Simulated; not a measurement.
Te₆Mo₃H (distorted or defective cell)

Input file:

```
crystal:
  lattice:
    - [3.4959407812, 0.0, 0.0]
    - [-1.7479703906, 3.0275735266, 0.0]
    - [0.0, 0.0, 21.3113513408]
  atoms:
    - { symbol: Te, position: [0.0, 0.0, 0.9147264527] }
    - { symbol: Te, position: [0.3333333333, 0.6666666667, 0.5934158068] }
    - { symbol: Te, position: [0.3333333333, 0.6666666667, 0.2359734255] }
    - { symbol: Te, position: [0.3333333333, 0.6666666667, 0.7640265745] }
    - { symbol: Te, position: [0.3333333333, 0.6666666667, 0.4065841932] }
    - { symbol: Te, position: [0.0, 0.0, 0.0852735473] }
    - { symbol: Mo, position: [0.0, 0.0, 0.6786881624] }
    - { symbol: Mo, position: [0.0, 0.0, 0.3213118376] }
    - { symbol: Mo, position: [0.3333333333, 0.6666666667, 0.0] }
    - { symbol: H, position: [-0.3844005257, -0.5255335962, 0.8356663792] }
basis:
  ecutwfc: 420
kpoints:
  mp_grid: { grid: [9, 9, 1] }
hamiltonian:
  xc: pbe
  pseudopotentials: { kind: paw, paw: { folder: soft_1 } }
  dispersion: d3bj
scf:
  occupations: { method: gaussian, width: 0.05 }
output:
  forces: true
  stress: true
  eigenvalues: true
  write_density: true
  write_potential: true
  elf: true
  volumetric_format: npy
```

Command:

```sh
dft run input.yaml --threads 4 --pin off --max-ram 8192MiB --backend cpu --events-out ev --progress --plain --runs-dir out
```

Computed without spin polarisation; PAW files of the earlier set (soft_1).

All numbers below come from DFT PBE+D3(BJ), scalar-relativistic, plane waves, PAW.

The density is the valence pseudo-density of a PAW calculation; it isn't the true density close to the nuclei.

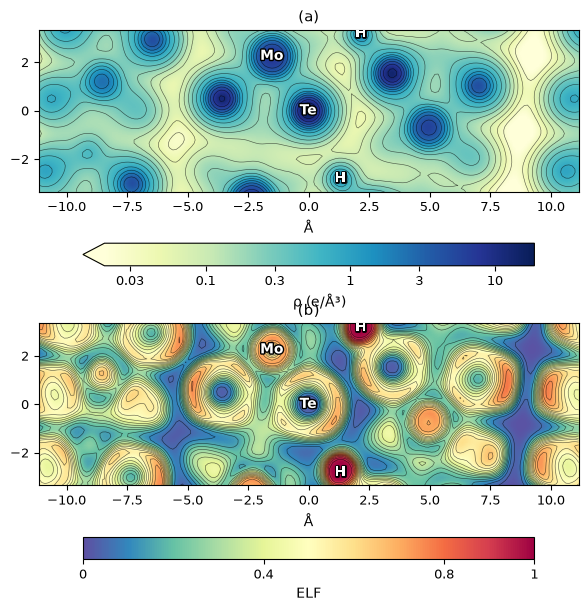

Figure 1. (a) valence electron density; (b) ELF on the (111) plane of the calculation cell.

Question: What does the map show?

Answer:
- Atoms in the plane: Te, Mo and H.
- Atoms just off the plane (Te, 0.3 Å away and Mo, 0.4 Å away) can leave unmarked features too.
- Te–Mo (2.72 Å): the density is about 0.45 e/Å³ at the midpoint; the ELF is about 0.55 at the midpoint.
- Between the atoms the lowest density in this plane is 0.01 e/Å³.
- The features right at Mo lie inside the PAW spheres, where the map follows smoothed inner orbitals and isn't to be read closely.

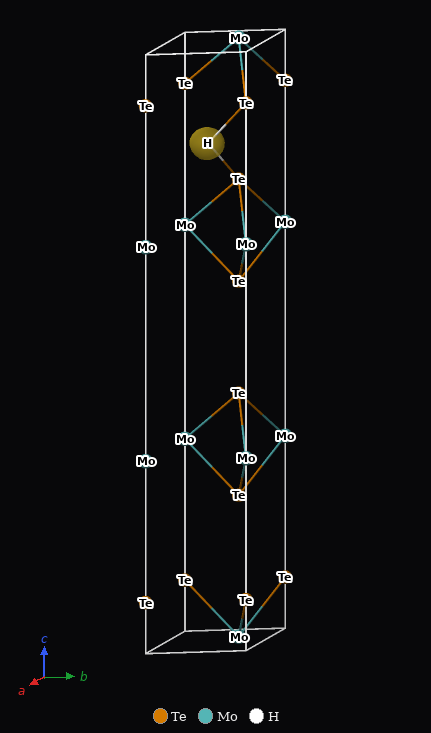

Figure 2. Isosurface of the electron localisation function at 0.85 (yellow), seen slightly off an axis. Only the valence region is drawn (cores and ρ < 0.01 e/Å³ removed). Sticks mark near contacts.

Question: Where are the electrons localised?

Answer: The surface consists of one region around a hydrogen nucleus, counted in one cell of 10 atoms. Any copies at cell faces, edges or corners count once. Along the contacts the grid gives the following. Te–H (2.10 Å): the ELF climbs to about 1 towards the hydrogen, as it does in any bond to H.

Question: Does the calculation give a band gap?

Answer: It is gapless in this calculation (a metal or semimetal).

Cost: the PBE+D3(BJ) single point behind this (10 atoms in its input) took 40 s of wall time on 4 threads of Arm Neoverse V1, with a peak memory of 0.98 GiB. The host was shared, and the program was a development build.
